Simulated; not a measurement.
# RbFeCl₃: which moments are parallel?

RbFeCl₃, cubic, space group Pm3̄m (No. 221). Collinear spins, LDA. Red arrows stand for moments up, blue ones for moments down; the arrows' direction in space is only a way to draw them. Other atoms are drawn small. Thin lines mark a cell that repeats in the calculation.

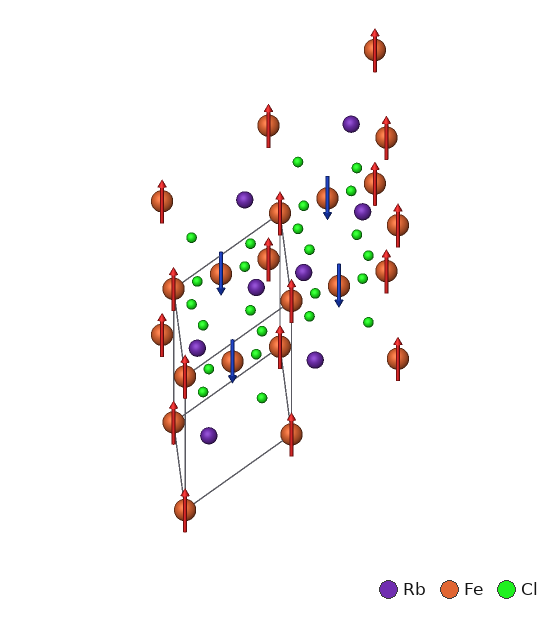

The Fe atoms carry 3.25 μB each, as the program attributes them to the atoms. Counted once each, as many moments point up as down, so the order is antiferromagnetic; the picture shows some atoms more than once. Seen from any one Fe atom, all six Fe at 4.93 Å are antiparallel; all twelve Fe at 6.97 Å are parallel. Without a Hubbard U, LDA tends to make the moments of such a compound too small and may leave it a metal where the real one insulates. One run doesn't tell whether another order has a lower energy.

Run time: 4.2 s on 4 threads of Arm Neoverse V2, shared host (SCF, LDA, spin-polarised, RbFeCl3, 10 atoms, k-mesh 3×6×6, cutoff 420 eV).
